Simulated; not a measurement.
# BSiGeH+ (doublet): correlated methods under varied settings

Aim: run BSiGeH+ (doublet) at one geometry under a spread of methods and options, and see what each costs and gives.

Computed with an electronic-structure code, Gaussian basis. Level: the settings change from run to run.

21 further runs of the same task are left out: 9 that didn't finish, 12 set aside as unsound or not needed.

## Step 1: What is computed

The geometry is a PBE0/def2-TZVP stationary point (not a proven minimum) of the parent state, kept for this charge and spin. No spin-orbit coupling is included. The filled d shell of Ge may be among the frozen orbitals whatever the setting's name suggests; the logs give the count.

4 atoms, charge 1, spin multiplicity 2.

Atoms are counted from 1 here; the program's logs count them from 0.

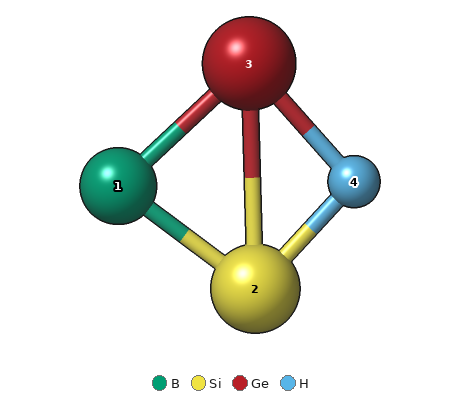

The geometry (boron teal, silicon yellow, germanium red, hydrogen blue); atoms are numbered from 1 in the order of the file.

Geometry (Å):

```xyz
4
BGeHSi
B     0.0000    1.3321    0.6488
Si    0.0000   -0.2406    1.7458
Ge    0.0000   -0.0871   -0.7786
H     0.0000   -1.3045    0.5065
```

## Step 2: HF/6-31G

Input file in.yaml:

```yaml
crystal:
  periodic: [false, false, false]
  atoms:
    - {symbol: B, position_ang: [0.000000, 1.332119, 0.648825]}
    - {symbol: Si, position_ang: [0.000000, -0.240648, 1.745819]}
    - {symbol: Ge, position_ang: [0.000000, -0.087114, -0.778595]}
    - {symbol: H, position_ang: [0.000000, -1.304472, 0.506468]}
basis:
  gaussian: {orbitals: 6-31G}
total_charge: 1
magnetization: {spin_polarized: true, initial_magnetization: 1}
hamiltonian: {xc: hf, pseudopotentials: {relativity: none}}
scf: {lower_state_search: light}
output: {orbitals: {seedname: orbitals}}
```

The run is started by

```sh
dft run in.yaml --threads 1 --pin off --events-out ev --progress --plain --max-ram 2393MiB
```

Log:

```text
Functional definition: HF
  name "HF"
  cite "Fock, Z. Phys. 61, 126 (1930) doi:10.1007/BF01340294"
  parent pbe
  exchange = exact_x
  correlation = 0
548 factors; integrals over basis functions are off by at most 3.1e-4 eV
mean field evaluation 1: about -64998.0648 eV, gradient 7.1e0 eV
mean field evaluation 2: about -64998.1506 eV, gradient 7.1e0 eV
mean field evaluation 4: about -64999.0624 eV, gradient 2.0e0 eV
mean field evaluation 8: about -64999.2579 eV, gradient 6.2e-1 eV
mean field evaluation 16: about -64999.9273 eV, gradient 1.6e0 eV
mean field evaluation 32: about -65000.1839 eV, gradient 3.6e-1 eV
mean field evaluation 64: about -64998.0037 eV, gradient 9.4e0 eV
mean field evaluation 96: about -64999.7049 eV, gradient 2.0e0 eV
mean field evaluation 128: about -64997.0725 eV, gradient 9.7e0 eV
mean field evaluation 160: about -64999.6994 eV, gradient 5.3e-1 eV
mean field evaluation 192: about -65000.1052 eV, gradient 3.4e-1 eV
mean field evaluation 224: about -64998.5914 eV, gradient 1.7e0 eV
mean field evaluation 256: about -64998.0380 eV, gradient 7.9e0 eV
mean field evaluation 288: about -64999.7071 eV, gradient 3.8e-1 eV
mean field evaluation 320: about -64999.7304 eV, gradient 7.1e-1 eV
mean field evaluation 352: about -64999.9028 eV, gradient 4.1e-1 eV
mean field -65000.30844385 eV, -2388.7172765200 hartree, gradient 1.1e-5 eV, S^2 2.088415; 7 other end points of the search recorded, 0 dependent functions left out
reference -65000.30844385 eV, -2388.7172765200 hartree; 26, 25 occupied and 27, 28 virtual orbitals, 548 factors
Total energy: -65000.30844385 eV, -2388.7172765200 hartree
```

It took 5.5 s on 1 thread of Arm Neoverse V2, shared host.

From the report: ⟨S²⟩ of the determinant 2.088 (pure doublet: 0.75). The determinant is far from a pure spin state, so its energy mixes those of several spin states (harmless only where they are near-degenerate, as at dissociation).

## Step 3: BCCD on ROHF/cc-pVDZ

Input file in.yaml:

```yaml
crystal:
  periodic: [false, false, false]
  atoms:
    - {symbol: B, position_ang: [0.000000, 1.332119, 0.648825]}
    - {symbol: Si, position_ang: [0.000000, -0.240648, 1.745819]}
    - {symbol: Ge, position_ang: [0.000000, -0.087114, -0.778595]}
    - {symbol: H, position_ang: [0.000000, -1.304472, 0.506468]}
basis:
  gaussian: {orbitals: cc-pVDZ}
total_charge: 1
magnetization: {spin_polarized: false, initial_magnetization: 1}
correlation: {method: bccd, electrons: outside_noble_gas}
accuracy: high
scf: {lower_state_search: off}
```

Launched as before.

Log (excerpt; [...] marks lines left out):

```text
Functional definition: HF
  name "HF"
  cite "Fock, Z. Phys. 61, 126 (1930) doi:10.1007/BF01340294"
  parent pbe
[...]
1405 factors; integrals over basis functions are off by at most 4.4e-9 eV
[...]
mean field -65009.79101160 eV, -2389.0657544572 hartree, gradient 2.5e-8 eV, S^2 0.750000; 0 other end points of the search recorded, 0 dependent functions left out
20 core orbitals not correlated: weight in the atoms' cores, before any rotation towards them, 1.000 or more for the frozen orbitals, at most 0.000 for the correlated occupied ones
reference -65009.79101160 eV, -2389.0657544572 hartree; 6, 5 occupied and 38, 39 virtual orbitals, 1405 factors
second order -6.24198584 eV of doubles, -0.03890368 eV of singles
cycle   1  -6.75625462 eV  change   -4.7e-1 eV  update   1.1e-1
[...]
cycle  52  -7.14856007 eV  change  -2.5e-10 eV  update  9.9e-10
Total energy: -65016.93957167 eV, -2389.3284591943 hartree
Checks for a lower state left out: stability, starts, cluster_reference, orbital_swaps, neighbouring_geometries, increment
```

It took 8 s on 1 thread of Arm Neoverse V2, shared host; peak memory 0.29 GiB.

From the report: correlation -7.1486 eV; largest double amplitude 0.12.

## Step 4: MP2 on ROHF/cc-pVDZ

Changes to in.yaml since step 3:

```diff
@@ -11,4 +11,2 @@
 magnetization: {spin_polarized: false, initial_magnetization: 1}
-correlation: {method: bccd, electrons: outside_noble_gas}
-accuracy: high
-scf: {lower_state_search: off}
+correlation: {method: mp2, electrons: outside_noble_gas}
```

The command is unchanged.

Log (excerpt; [...] marks lines left out):

```text
Functional definition: HF
  name "HF"
  cite "Fock, Z. Phys. 61, 126 (1930) doi:10.1007/BF01340294"
  parent pbe
[...]
690 factors; integrals over basis functions are off by at most 1.3e-3 eV
[...]
mean field -65009.79088774 eV, -2389.0657499054 hartree, gradient 2.5e-6 eV, S^2 0.750000; 15 other end points of the search recorded, 0 dependent functions left out
unrestricted determinant -65010.38248230 eV, -2389.0874906046 hartree, S^2 1.7418
20 core orbitals not correlated: weight in the atoms' cores, before any rotation towards them, 1.000 or more for the frozen orbitals, at most 0.000 for the correlated occupied ones
reference -65009.79088774 eV, -2389.0657499054 hartree; 6, 5 occupied and 38, 39 virtual orbitals, 690 factors
second order -6.24195597 eV of doubles, -0.03890342 eV of singles
Total energy: -65016.07174713 eV, -2389.2965672306 hartree
```

Run time: 11 s. Hardware: 1 thread of Arm Neoverse V2, shared host.

## Step 5: NEVPT4(SD)(5,3)/STO-3G

Changes to in.yaml since step 4:

```diff
@@ -8,5 +8,5 @@
 basis:
-  gaussian: {orbitals: cc-pVDZ}
+  gaussian: {orbitals: STO-3G, fitting: {mean_field: def2-universal-jkfit}, point_charges: [{charge: -0.50, position_ang: [4.256, 0.669, -0.651]}]}
 total_charge: 1
 magnetization: {spin_polarized: false, initial_magnetization: 1}
-correlation: {method: mp2, electrons: outside_noble_gas}
+correlation: {method: fic_nevpt4_sd, electrons: outside_noble_gas, active_space: {window: {electrons: 5, orbitals: 3}}}
```

Launched as before.

Log (excerpt; [...] marks lines left out):

```text
Functional definition: HF
  name "HF"
  cite "Fock, Z. Phys. 61, 126 (1930) doi:10.1007/BF01340294"
  parent pbe
[...]
487 factors; integrals over basis functions are off by at most 1.6e-2 eV
[...]
mean field -64271.28977175 eV, -2361.9263344671 hartree, gradient 1.9e-6 eV, S^2 0.750000; 13 other end points of the search recorded, 0 dependent functions left out
reference -64271.28977175 eV, -2361.9263344671 hartree; 26, 25 occupied and 7, 8 virtual orbitals, 487 factors
state -64271.28977175 eV, -2361.9263344671 hartree
state -64271.28977175 eV, -2361.9263344671 hartree; corrected -64274.35483033 eV, -2362.0389732920 hartree
WARN: 2 active orbitals are nearly empty or full. The corrections depend on them more than the energy does, and are more stable in an active space without them
Total energy: -64274.35483033 eV, -2362.0389732920 hartree
```

Wall time 6 s (1 thread of Arm Neoverse V2, shared host).

From the report: 3 determinants; active occupations 2.00, 2.00, 1.00. The report marks this result as in doubt.

## Step 6: NEVPT2(7,4)/STO-3G

Input file in.yaml:

```yaml
crystal:
  periodic: [false, false, false]
  atoms:
    - {symbol: B, position_ang: [0.000000, 1.332119, 0.648825]}
    - {symbol: Si, position_ang: [0.000000, -0.240648, 1.745819]}
    - {symbol: Ge, position_ang: [0.000000, -0.087114, -0.778595]}
    - {symbol: H, position_ang: [0.000000, -1.304472, 0.506468]}
basis:
  gaussian: {orbitals: STO-3G}
total_charge: 1
magnetization: {spin_polarized: false, initial_magnetization: 1}
correlation: {method: sc_nevpt2, electrons: valence, active_space: {window: {electrons: 7, orbitals: 4}}}
```

The command is unchanged.

Log (excerpt; [...] marks lines left out):

```text
Functional definition: HF
  name "HF"
  cite "Fock, Z. Phys. 61, 126 (1930) doi:10.1007/BF01340294"
  parent pbe
[...]
350 factors; integrals over basis functions are off by at most 7.9e-5 eV
[...]
mean field -64269.54074472 eV, -2361.8620589090 hartree, gradient 9.3e-7 eV, S^2 0.750000; 17 other end points of the search recorded, 0 dependent functions left out
reference -64269.54074472 eV, -2361.8620589090 hartree; 26, 25 occupied and 7, 8 virtual orbitals, 350 factors
state -64269.54074472 eV, -2361.8620589090 hartree
state -64269.54074472 eV, -2361.8620589090 hartree; corrected -64271.56089916 eV, -2361.9362982154 hartree
WARN: 3 active orbitals are nearly empty or full. The corrections depend on them more than the energy does, and are more stable in an active space without them
Total energy: -64271.56089916 eV, -2361.9362982154 hartree
```

It took 6.5 s on 1 thread of Arm Neoverse V2, shared host.

From the report: 4 determinants; active occupations 2.00, 2.00, 2.00, 1.00. The report marks this result as in doubt.

## Step 7: BCCD/cc-pVDZ

Changes to in.yaml since step 6:

```diff
@@ -8,5 +8,7 @@
 basis:
-  gaussian: {orbitals: STO-3G}
+  gaussian: {orbitals: cc-pVDZ}
 total_charge: 1
 magnetization: {spin_polarized: false, initial_magnetization: 1}
-correlation: {method: sc_nevpt2, electrons: valence, active_space: {window: {electrons: 7, orbitals: 4}}}
+hamiltonian: {xc: {name: r2SCAN}, pseudopotentials: {relativity: scalar}}
+correlation: {method: bccd, electrons: outside_noble_gas, diis_vectors: 2}
+scf: {lower_state_search: off}
```

Launched as before.

Log (excerpt; [...] marks lines left out):

```text
Functional definition: r2SCAN
  name "r2SCAN"
  cite "Furness, Kaplan, Ning, Perdew & Sun, J. Phys. Chem. Lett. 11, 8208 (2020) doi:10.1021/acs.jpclett.0c02405"
  cite "Furness, Kaplan, Ning, Perdew & Sun, J. Phys. Chem. Lett. 11, 9248 (2020) doi:10.1021/acs.jpclett.0c03077"
  parent r2scan
[...]
690 factors; integrals over basis functions are off by at most 1.3e-3 eV
[...]
mean field -65553.57832127 eV, -2409.0495694955 hartree, gradient 1.6e-6 eV, S^2 0.750000; 0 other end points of the search recorded, 0 dependent functions left out
20 core orbitals not correlated: weight in the atoms' cores, before any rotation towards them, 0.999 or more for the frozen orbitals, at most 0.000 for the correlated occupied ones
reference -65489.72379746 eV, -2406.7029590274 hartree; 6, 5 occupied and 38, 39 virtual orbitals, 690 factors
second order -6.94468993 eV of doubles, -0.39724162 eV of singles
cycle   1  -7.23413147 eV  change    1.0e-1 eV  update   1.2e-1
[...]
cycle  48  -7.68271499 eV  change    2.2e-6 eV  update   1.3e-5
Total energy: -65497.40651244 eV, -2406.9852935957 hartree
Relativity: scalar
Checks for a lower state left out: stability, starts, cluster_reference, orbital_swaps, neighbouring_geometries, increment
```

Wall time 9 s (1 thread of Arm Neoverse V2, shared host).

From the report: correlation -7.6827 eV; largest double amplitude 0.12.

## Step 8: CISDT/STO-3G

Input file in.yaml:

```yaml
crystal:
  periodic: [false, false, false]
  atoms:
    - {symbol: B, position_ang: [0.000000, 1.332119, 0.648825]}
    - {symbol: Si, position_ang: [0.000000, -0.240648, 1.745819]}
    - {symbol: Ge, position_ang: [0.000000, -0.087114, -0.778595]}
    - {symbol: H, position_ang: [0.000000, -1.304472, 0.506468]}
basis:
  gaussian: {orbitals: STO-3G}
total_charge: 1
magnetization: {spin_polarized: false, initial_magnetization: 1}
correlation: {active_space: {ras: {orbitals: [5, 1, 7], electrons: 11, max_holes: 3, max_particles: 3}, fixed_orbitals: true}}
output: {forces: true}
```

Launched as before.

Log (excerpt; [...] marks lines left out):

```text
Functional definition: HF
  name "HF"
  cite "Fock, Z. Phys. 61, 126 (1930) doi:10.1007/BF01340294"
  parent pbe
[...]
350 factors; integrals over basis functions are off by at most 7.9e-5 eV
[...]
mean field -64269.54074472 eV, -2361.8620589090 hartree, gradient 9.3e-7 eV, S^2 0.750000; 17 other end points of the search recorded, 0 dependent functions left out
reference -64269.54074472 eV, -2361.8620589090 hartree; 26, 25 occupied and 7, 8 virtual orbitals, 350 factors
state -64272.66836819 eV, -2361.9769969516 hartree
[...]
Total energy: -64272.66836819 eV, -2361.9769969516 hartree
Atom 0 at     0.000000     1.332119     0.648825 Å, force     0.000000    -1.308649    -0.464589 eV/Å
Atom 1 at     0.000000    -0.240648     1.745819 Å, force    -0.000000    -0.223082    -0.509140 eV/Å
Atom 2 at     0.000000    -0.087114    -0.778595 Å, force    -0.000000     0.595170     0.442723 eV/Å
Atom 3 at     0.000000    -1.304472     0.506468 Å, force     0.000000     0.936561     0.531006 eV/Å
Dipole moment:    -0.000000    -0.219059     0.544501 e Å
```

Wall time 4.8 s (1 thread of Arm Neoverse V2, shared host).

From the report: 18,770 determinants.

## Step 9: CISD/6-31G

Input file in.yaml:

```yaml
crystal:
  periodic: [false, false, false]
  atoms:
    - {symbol: B, position_ang: [0.000000, 1.332119, 0.648825]}
    - {symbol: Si, position_ang: [0.000000, -0.240648, 1.745819]}
    - {symbol: Ge, position_ang: [0.000000, -0.087114, -0.778595]}
    - {symbol: H, position_ang: [0.000000, -1.304472, 0.506468]}
basis:
  gaussian: {orbitals: 6-31G}
total_charge: 1
magnetization: {spin_polarized: false, initial_magnetization: 1}
correlation: {active_space: {ras: {orbitals: [10, 1, 27], electrons: 21, max_holes: 2, max_particles: 2}, fixed_orbitals: true}}
accuracy: high
```

Same command.

Log (excerpt; [...] marks lines left out):

```text
Functional definition: HF
  name "HF"
  cite "Fock, Z. Phys. 61, 126 (1930) doi:10.1007/BF01340294"
  parent pbe
[...]
1048 factors; integrals over basis functions are off by at most 4.4e-9 eV
[...]
mean field -64999.25188940 eV, -2388.6784488600 hartree, gradient 6.4e-8 eV, S^2 0.750000; 17 other end points of the search recorded, 0 dependent functions left out
reference -64999.25188940 eV, -2388.6784488600 hartree; 26, 25 occupied and 27, 28 virtual orbitals, 1048 factors
state -65007.17481650 eV, -2388.9696110608 hartree
Total energy: -65007.17481650 eV, -2388.9696110608 hartree
```

Wall time 21 s (1 thread of Arm Neoverse V2, shared host).

From the report: 97,056 determinants.

## Step 10: MRCISD+Q(3,2)/STO-3G

Changes to in.yaml since step 9:

```diff
@@ -8,6 +8,5 @@
 basis:
-  gaussian: {orbitals: 6-31G}
+  gaussian: {orbitals: STO-3G}
 total_charge: 1
 magnetization: {spin_polarized: false, initial_magnetization: 1}
-correlation: {active_space: {ras: {orbitals: [10, 1, 27], electrons: 21, max_holes: 2, max_particles: 2}, fixed_orbitals: true}}
-accuracy: high
+correlation: {method: fic_mrcisd_q, electrons: valence, active_space: {window: {electrons: 3, orbitals: 2}}}
```

Same command.

Log (excerpt; [...] marks lines left out):

```text
Functional definition: HF
  name "HF"
  cite "Fock, Z. Phys. 61, 126 (1930) doi:10.1007/BF01340294"
  parent pbe
[...]
350 factors; integrals over basis functions are off by at most 7.9e-5 eV
[...]
mean field -64269.54074472 eV, -2361.8620589090 hartree, gradient 9.3e-7 eV, S^2 0.750000; 17 other end points of the search recorded, 0 dependent functions left out
reference -64269.54074472 eV, -2361.8620589090 hartree; 26, 25 occupied and 7, 8 virtual orbitals, 350 factors
state -64269.54074472 eV, -2361.8620589090 hartree
contracted CI cycle   1: correlation 0.00000000 eV, 0.0000000000 hartree, residual 9.75e0 eV
contracted CI cycle   2: correlation -2.87469224 eV, -0.1056429913 hartree, residual 2.00e0 eV
contracted CI cycle   3: correlation -3.02503918 eV, -0.1111681394 hartree, residual 7.46e-1 eV
contracted CI cycle   4: correlation -3.04371479 eV, -0.1118544553 hartree, residual 3.50e-1 eV
[...]
contracted CI cycle  11: correlation -3.05449541 eV, -0.1122506357 hartree, residual 6.32e-2 eV
contracted CI cycle  12: correlation -3.05464316 eV, -0.1122560657 hartree, residual 3.97e-2 eV
contracted CI cycle  13: correlation -3.05469977 eV, -0.1122581461 hartree, residual 2.28e-2 eV
contracted CI cycle  14: correlation -3.05471653 eV, -0.1122587618 hartree, residual 1.23e-2 eV
contracted CI cycle  15: correlation -3.05472193 eV, -0.1122589603 hartree, residual 6.68e-3 eV
contracted CI cycle  16: correlation -3.05472330 eV, -0.1122590108 hartree, residual 3.55e-3 eV
contracted CI cycle  17: correlation -3.05472375 eV, -0.1122590272 hartree, residual 2.15e-3 eV
contracted CI cycle  18: correlation -3.05472393 eV, -0.1122590338 hartree, residual 1.44e-3 eV
state -64269.54074472 eV, -2361.8620589090 hartree; corrected -64273.00787766 eV, -2361.9894736944 hartree
WARN: 1 active orbitals are nearly empty or full. The corrections depend on them more than the energy does, and are more stable in an active space without them
Total energy: -64273.00787766 eV, -2361.9894736944 hartree
```

Wall time 6.5 s (1 thread of Arm Neoverse V2, shared host).

From the report: 2 determinants; active occupations 2.00, 1.00. The report marks this result as in doubt.

## Step 11: All runs side by side

 † marks a result that the program doubts.

| level | correlated | functions | energy (eV) | time |
| --- | --- | --- | --- | --- |
| HF/6-31G |  | 53 | -65000.3084 | 5.5 s |
| BCCD on ROHF/cc-pVDZ | outside noble gas | 64 | -65016.9396 | 8 s |
| MP2 on ROHF/cc-pVDZ | outside noble gas | 64 | -65016.0717 | 11 s |
| NEVPT4(SD)(5,3)/STO-3G (beside a point charge) † | outside noble gas | 33 | -64274.3548 | 6 s |
| NEVPT2(7,4)/STO-3G † | valence | 33 | -64271.5609 | 6.5 s |
| BCCD/cc-pVDZ (on r2SCAN orbitals, relativity set) | outside noble gas | 64 | -65497.4065 | 9 s |
| CISDT/STO-3G | outside noble gas | 33 | -64272.6684 | 4.8 s |
| CISD/6-31G | valence | 53 | -65007.1748 | 21 s |
| MRCISD+Q(3,2)/STO-3G † | valence | 33 | -64273.0079 | 6.5 s |

## Step 12: Outcome

| quantity | value |
| --- | --- |
| runs | 9 |
| quickest | CISDT/STO-3G, 4.8 s |
| slowest | CISD/6-31G, 21 s |

**Reading.** Total energies in different bases, with other cores or another treatment of relativity can't be set against each other. CISD/6-31G took 4 times as long as CISDT/STO-3G; the jobs differ in more than the method.
